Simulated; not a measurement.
# Zone-centre vibrations of Be₂C

Be₂C, cubic, space group Fm3̄m (No. 225), a = 4.268 Å. Zone-centre modes computed with LDA by density-functional perturbation theory on 4 × 4 × 4 wavevectors (a plane-wave cutoff of 420 eV and 12 × 12 × 12 k-points), at the computed lattice constants. Each line is drawn with a width of 12 cm⁻¹, chosen for the plot; the lines are those of transverse modes, and the longitudinal ones of polar modes lie higher.

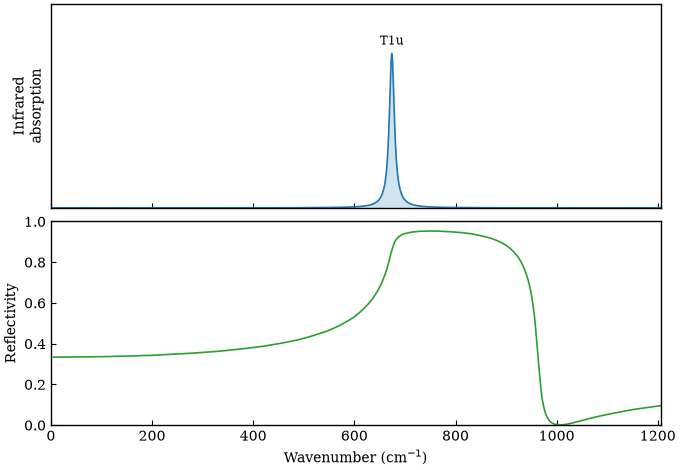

The primitive cell has three atoms, so there are 6 optical modes at the zone centre; they fall on two frequencies. Only the T1u mode at 674.1 cm⁻¹ shows in the infrared spectrum. The vibrations raise the dielectric constant from 6.84 (electrons alone) to 13.99. By the Lyddane–Sachs–Teller relation the longitudinal partner of the single infrared mode then lies at 964 cm⁻¹. More than 80 % of the light is reflected from about 670 to 930 cm⁻¹: the reststrahlen band. The reflectivity treats each mode as an oscillator whose damping is assumed to be 2 % of its frequency.

The run (DFPT phonons, LDA, Be2C, 3 atoms, k-mesh 12×12×12, cutoff 420 eV, q-mesh 4×4×4) took 59 s on 4 threads of Arm Neoverse V1, shared host.
